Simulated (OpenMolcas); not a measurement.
Run report: C2H4GaN, single-point calculation (part 1 of 4)

The run: single-point calculation of C2H4GaN, multiplicity 3. Method and program: B3LYP/6-31G*, UKS (OpenMolcas 26.06).

The geometry is that of the parent species in another charge or spin state. The geometry comes from this level: PBE0-D4/def2-TZVP.

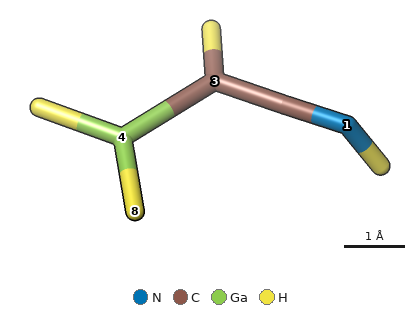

Fig. 1: The input geometry (stick view, seen at a tilt; atoms are numbered from 1 in the order of the input). Sticks mark near contacts. Bond lengths as drawn: C–C 1.31 Å, C–Ga 1.93 Å, C–H 1.08 Å, C–N 1.21 Å, Ga–H 1.56 Å and H–N 1.01 Å.

### Results in brief

| quantity | value |
| --- | --- |
| outcome | converged |
| total energy | −2057.789405 hartree |
| basis functions | 82 |
| ⟨S²⟩ | 2.005 |
| dipole moment | 4.55 debye |
| hardware | 1 thread of Intel Xeon @ 2.50GHz (Skylake/Cascade Lake), 176 GiB of memory available, shared host |
| wall time | 72 s |
| peak memory | 0.46 GiB |

### The input
```
* C2H4GaN Kohn-Sham DFT

&GATEWAY
 BasLib=$CurrDir
 Coord
 8
 angstrom
 N        0.336900       2.061700      -0.854600
 C        0.365600       1.114900      -0.096000
 C        0.472300       0.025700       0.622800
 Ga      -0.381300      -1.593600       0.007200
 H       -0.411400       2.740600      -0.770200
 H        1.040500       0.073900       1.545200
 H       -0.231900      -2.886400       0.876300
 H       -1.190600      -1.536800      -1.330700
 Basis=6-31Gs
 Group=NoSym

&SEWARD
 GridInput
 Grid=UltraFine
 End of Grid

&SCF
 UHF
 Spin=3
 KSDFT=B3LYP
 Thresholds=1e-10 1e-07 1e-07 1e-05
 PrOrbitals=1 2
```

Run as:
```bash
export MOLCAS_MEM=1860
pymolcas mol.input > mol.log
```

### The program's output
```
--- Start Module: gateway ---

                                              &GATEWAY

                       available to each process: 1.9 GB of memory, 1 thread

 Basis Set     1 Label: N.6-31GS
 Basis set is read from library:.
 basistype.tbl is not found

 Basis Set     2 Label: C.6-31GS
 Basis set is read from library:.
 basistype.tbl is not found

 Basis Set     3 Label: GA.6-31GS
 Basis set is read from library:.
 basistype.tbl is not found

 Basis Set     4 Label: H.6-31GS
 Basis set is read from library:.
 basistype.tbl is not found

++    Symmetry information:
      ---------------------

                    Character Table for C1

                             E
                    a        1  x, y, xy, Rz, z, xz, Ry, yz, Rx, I
--

++    Basis set information:
      ----------------------

      Basis set label: N.6-31GS.........

      Electronic valence basis set:
      ------------------
      Associated Effective Charge   7.000000 au
      Associated Actual Charge      7.000000 au
      Nuclear Model: Point charge

      Shell  nPrim  nBasis  Cartesian Spherical Contaminant
         s      10       3        X
         p       4       2        X
         d       1       1                 X

      Basis set label: C.6-31GS.........

      Electronic valence basis set:
      ------------------
      Associated Effective Charge   6.000000 au
      Associated Actual Charge      6.000000 au
      Nuclear Model: Point charge

      Shell  nPrim  nBasis  Cartesian Spherical Contaminant
         s      10       3        X
         p       4       2        X
         d       1       1                 X

      Basis set label: GA.6-31GS.........

      Electronic valence basis set:
      ------------------
      Associated Effective Charge  31.000000 au
      Associated Actual Charge     31.000000 au
      Nuclear Model: Point charge

      Shell  nPrim  nBasis  Cartesian Spherical Contaminant
         s      22       5        X
         p      16       4        X
         d       5       3                 X

      Basis set label: H.6-31GS.........

      Electronic valence basis set:
      ------------------
      Associated Effective Charge   1.000000 au
      Associated Actual Charge      1.000000 au
      Nuclear Model: Point charge

      Shell  nPrim  nBasis  Cartesian Spherical Contaminant
         s       4       2        X
--

++    Molecular structure info:
      -------------------------

                    ************************************************
                    **** Cartesian Coordinates / bohr, angstrom ****
                    ************************************************

     Center  Label                x              y              z                     x              y              z
        1      N1               0.636649       3.896048      -1.614960              0.336900       2.061700      -0.854600
        2      C2               0.690884       2.106856      -0.181414              0.365600       1.114900      -0.096000
        3      C3               0.892518       0.048566       1.176921              0.472300       0.025700       0.622800
        4      GA4             -0.720553      -3.011468       0.013606             -0.381300      -1.593600       0.007200
        5      H5              -0.777433       5.178983      -1.455467             -0.411400       2.740600      -0.770200
        6      H6               1.966260       0.139651       2.920005              1.040500       0.073900       1.545200
        7      H7              -0.438227      -5.454505       1.655967             -0.231900      -2.886400       0.876300
        8      H8              -2.249908      -2.904131      -2.514659             -1.190600      -1.536800      -1.330700

                    ***************************************
                    *    InterNuclear Distances / bohr    *
                    ***************************************

               1 N1            2 C2            3 C3            4 GA4           5 H5            6 H6
    1 N1       0.000000
    2 C2       2.293296        0.000000
    3 C3       4.760587        2.474326        0.000000
    4 GA4      7.225510        5.312948        3.649535        0.000000
    5 H5       1.915982        3.635538        6.003281        8.321352        0.000000
    6 H6       6.036911        3.887837        2.049283        5.059216        7.215780        0.000000
    7 H7       9.964295        7.862890        5.681915        2.957278       11.084546        6.218837
    8 H8       7.442050        6.261172        5.676356        2.956784        8.284130        7.521718

               7 H7            8 H8
    7 H7       0.000000
    8 H8       5.213513        0.000000

                    *******************************************
                    *    InterNuclear Distances / angstrom    *
                    *******************************************

               1 N1            2 C2            3 C3            4 GA4           5 H5            6 H6
    1 N1       0.000000
    2 C2       1.213560        0.000000
    3 C3       2.519194        1.309357        0.000000
    4 GA4      3.823575        2.811491        1.931251        0.000000
    5 H5       1.013894        1.923844        3.176800        4.403470        0.000000
    6 H6       3.194596        2.057355        1.084434        2.677222        3.818426        0.000000
    7 H7       5.272878        4.160862        3.006740        1.564924        5.865689        3.290867
    8 H8       3.938163        3.313270        3.003798        1.564663        4.383773        3.980322

               7 H7            8 H8
    7 H7       0.000000
    8 H8       2.758872        0.000000

                    **************************************
                    *    Valence Bond Angles / degree    *
                    **************************************
                          Atom centers                 Phi
                      2 C2       1 N1       5 H5       119.20
                      1 N1       2 C2       3 C3       173.77
                      2 C2       3 C3       6 H6       118.21
                      7 H7       4 GA4      8 H8       123.66

           ***************************************************************
           *              Valence Dihedral Angles / degree               *
           ***************************************************************
                    Atom centers                       Phi1     Phi2     Theta
           3 C3       2 C2       1 N1       5 H5        173.77   119.20   155.95
           1 N1       2 C2       3 C3       6 H6        173.77   118.21   114.42
--

            Nuclear Potential Energy            206.75908595 au

--- Stop Module: gateway /rc=_RC_ALL_IS_WELL_ ---

--- Start Module: seward ---

                                              &SEWARD

                       available to each process: 1.9 GB of memory, 1 thread

               SEWARD will generate:
                  Multipole Moment integrals up to order  2
                  Kinetic Energy integrals
                  Nuclear Attraction integrals (point charge)
                  One-Electron Hamiltonian integrals
                  Velocity integrals
                  Orbital angular momentum around ( -0.2096  -1.1735  -0.0822 )
                  Velocity quadrupole around ( -0.2096  -1.1735  -0.0822 )
                  Two-Electron Repulsion integrals

                   Integrals are discarded if absolute value <: 1.00E-14
                   Integral cutoff threshold is set to       <: 1.00E-16

            Nuclear Potential Energy            206.75908595 au

      Basis set specifications :
      Symmetry species         a
      Basis functions           82

--- Stop Module: seward /rc=_RC_ALL_IS_WELL_ ---
--- Module seward spent 3 seconds ---

--- Start Module: scf ---

                                                &SCF

                       available to each process: 1.9 GB of memory, 1 thread

++    Input section:
      --------------

      Header of the integral files:

      Cartesian coordinates in angstrom:
      -----------------------------------------------------
      No.  Label        X            Y            Z
      -----------------------------------------------------
       1   N1         0.33690000   2.06170000  -0.85460000
       2   C2         0.36560000   1.11490000  -0.09600000
       3   C3         0.47230000   0.02570000   0.62280000
       4   GA4       -0.38130000  -1.59360000   0.00720000
       5   H5        -0.41140000   2.74060000  -0.77020000
       6   H6         1.04050000   0.07390000   1.54520000
       7   H7        -0.23190000  -2.88640000   0.87630000
       8   H8        -1.19060000  -1.53680000  -1.33070000
      -----------------------------------------------------
      Nuclear repulsion energy =  206.75908595
--

++    Orbital specifications:
      -----------------------

      Symmetry species               1
                                     a
      Frozen orbitals                0
      Start temperature = 0.500
      End temperature   = 0.010
      Temperature Factor= 0.460
      Deleted orbitals               0
      Total number of orbitals      82
      Number of basis functions     82
--

      Molecular charge                           0.000

      Numerical integration parameters
      --------------------------------
      Radial quadrature type:                         MHL
      Size of radial grid:                            99
      Lebedev angular grid:                           41
      Angular grid pruned with the crowding factor:  1.00E+10
                                 and fading factor:  1.00E+01
      Screening threshold for integral computation:   1.00E-11
      Radial quadrature accuracy:                     1.00E-25
      Maximum batch size:                             128
      AO values are stored on disk
      The same grid will be used for all iterations.

      DFT functional specifications
      -----------------------------
      Using Libxc version: 6.2.2
      Please cite the following reference:
      S. Lehtola, C. Steigemann, M. J.T. Oliveira, and M. A.L. Marques.,  SoftwareX 7, 1–5 (2018) doi:10.1016/j.softx.2017.11.002

      * B3LYP

++    Optimization specifications:
      ----------------------------

      SCF Algorithm: Conventional USCF
      D(i)-D(i-1) density differences are used
      Number of density matrices in core                 5
      Maximum number of NDDO SCF iterations            400
      Maximum number of HF SCF iterations              400
      Threshold for SCF energy change             1.00E-10
      Threshold for density matrix                1.00E-07
      Threshold for Fock matrix                   1.00E-07
      Threshold for linear dependence             1.00E-09
      Threshold at which DIIS is turned on        1.50E-01
      Maximum depth in the DIIS procedure                5
      Maximum depth in the BFGS Hessian update          30
      Threshold at which QNR/C2DIIS is turned on  7.50E-02
      Threshold for Norm(delta) (QNR/C2DIIS)      1.00E-05
      All orbitals punched on: UHFORB
--

      Input vectors read from INPORB
      Orbital file label: *Guess orbitals

++ Convergence information
                               UHF B3LYP      iterations: Energy and convergence statistics

Iter     Tot. B3LYP      One-elec.       Two-elec.     Energy      Max Dij or  Max Fij      DNorm      TNorm      AccCon     Time
         Energy          Energy          Energy        Change      Delta Norm                                                in Sec.

 The total and one-electron energies are shifted by a value of      2000. a.u.

   1   -50.568971473 -1294.557485535  1037.229428109   0.00E+00    2.94E-01*   1.26E+01*    1.23E+01   3.07E+02   None         3.
   2   -47.066546487 -1386.495583349  1132.669950910   3.50E+00*   2.79E-01*   4.81E-01*    1.92E+01   3.19E+02   EDIIS        2.
   3   -54.870206953 -1360.347886423  1098.718593517  -7.80E+00*   4.06E-01*   3.74E-01*    7.78E+00   3.15E+02   EDIIS        2.
   4   -48.313881610 -1320.549789381  1065.476821818   6.56E+00*   1.47E-01*   1.84E-01*    1.03E+01   3.10E+02   EDIIS        2.
   5   -57.427894949 -1345.086868189  1080.899887287  -9.11E+00*   7.69E-01*   2.78E-01*    5.01E+00   3.13E+02   EDIIS        2.
   6   -56.107334738 -1352.353149793  1089.486729102   1.32E+00*   3.51E-01*   9.19E-02*    4.02E+00   3.14E+02   EDIIS        2.
   7   -57.598134625 -1351.032258619  1086.675038041  -1.49E+00*   2.92E-01*   4.83E-02*    1.91E+00   3.14E+02   EDIIS        2.
   8   -57.747932191 -1348.398807018  1083.891788874  -1.50E-01*   4.17E-01*   6.11E-02*    1.12E+00   3.13E+02   EDIIS        2.
   9   -57.782649482 -1348.106219700  1083.564484264  -3.47E-02*   1.87E-01*   3.42E-02*    9.16E-01   3.13E+02   EDIIS        2.
  10   -57.762706442 -1350.120461273  1085.598668878   1.99E-02*   7.01E-02*   1.87E-02*    5.85E-01   3.13E+02   EDIIS        2.
  11   -57.787853065 -1349.103314643  1084.556375625  -2.51E-02*   1.32E-01*   1.82E-02*    1.97E-01   3.13E+02   EDIIS        2.
  12   -57.788377714 -1348.473260886  1083.925797219  -5.25E-04*   2.25E-02*   1.20E-02*    2.25E-01   3.13E+02   EDIIS        2.

       Fermi aufbau procedure completed!
      nOcc(alpha)=   28
      nOcc(beta) =   26

  13   -57.789305068 -1348.843193058  1084.294802037  -9.27E-04*   2.17E-02*   2.49E-03*    4.94E-02   3.13E+02   c2DIIS       2.
  14   -57.789142596 -1348.784290782  1084.236062233   1.62E-04*   9.88E-02*   5.84E-03*    4.82E-02   3.13E+02   QNRc2DIIS    2.
  15   -57.787713178 -1348.720709055  1084.173909924   1.43E-03*   7.17E-02*   1.54E-02*    1.11E-01   3.13E+02   QNRc2DIIS    2.
  16   -57.789401554 -1348.806570441  1084.258082935  -1.69E-03*   4.04E-03*   4.29E-04*    7.99E-02   3.13E+02   QNRc2DIIS    2.
  17   -57.789405075 -1348.782884847  1084.234393820  -3.52E-06*   2.88E-03*   7.18E-05*    6.07E-03   3.13E+02   QNRc2DIIS    2.
  18   -57.789405131 -1348.783902930  1084.235411846  -5.65E-08*   1.34E-03*   1.00E-04*    3.33E-03   3.13E+02   QNRc2DIIS    2.
  19   -57.789405302 -1348.784156789  1084.235665535  -1.71E-07*   3.55E-04*   2.38E-05*    1.87E-03   3.13E+02   QNRc2DIIS    2.
  20   -57.789405311 -1348.783995538  1084.235504274  -9.55E-09*   3.76E-04*   7.65E-06*    5.03E-04   3.13E+02   QNRc2DIIS    3.
  21   -57.789405314 -1348.783501052  1084.235009785  -2.93E-09*   4.70E-04*   7.74E-06*    5.66E-04   3.13E+02   QNRc2DIIS    2.
  22   -57.789405316 -1348.784466900  1084.235975632  -1.30E-09*   5.53E-05*   7.95E-06*    7.01E-04   3.13E+02   QNRc2DIIS    2.
  23   -57.789405316 -1348.783726568  1084.235235299  -3.48E-10*   2.72E-05*   1.44E-06*    9.76E-05   3.13E+02   QNRc2DIIS    2.
  24   -57.789405316 -1348.783800388  1084.235309119  -4.05E-11    2.22E-05*   1.20E-06*    2.82E-05   3.13E+02   QNRc2DIIS    2.
  25   -57.789405316 -1348.783886390  1084.235395121  -1.23E-11    2.27E-06    1.47E-07*    3.02E-05   3.13E+02   QNRc2DIIS    2.
  26   -57.789405316 -1348.783893575  1084.235402306   1.36E-12*   1.43E-06    4.33E-08     3.45E-06   3.13E+02   QNRc2DIIS    2.
  27   -57.789405316 -1348.783894338  1084.235403070   0.00E+00    9.68E-07    3.04E-08     1.77E-06   3.13E+02   QNRc2DIIS    2.

       Convergence after  27 Iterations
--

 *****************************************************************************************************************************
 *                                             SCF/KS-DFT Program, Final results                                             *
 *                                                       Final Results                                                       *
 *****************************************************************************************************************************

::    Total KS-DFT energy                           -2057.7894053160
      One-electron energy                           -3348.7838943384
      Two-electron energy                            1084.2354030696
      Nuclear repulsion energy                        206.7590859529
      Kinetic energy (interpolated)                  2053.8242139066
      Virial theorem                                    1.0019306382
      Total spin, S(S+1)                                2.0051157235
      Total spin, S                                     1.0017042730
      Max non-diagonal density matrix element           0.0000007598
      Max non-diagonal Fock matrix element              0.0000000245

      All orbitals with orbital energies smaller than  E(LUMO)+0.5 are printed

++    Molecular orbitals:
      -------------------

      Title: UKS-DFT orbitals (alpha)

      Molecular orbitals for symmetry species 1: a
```
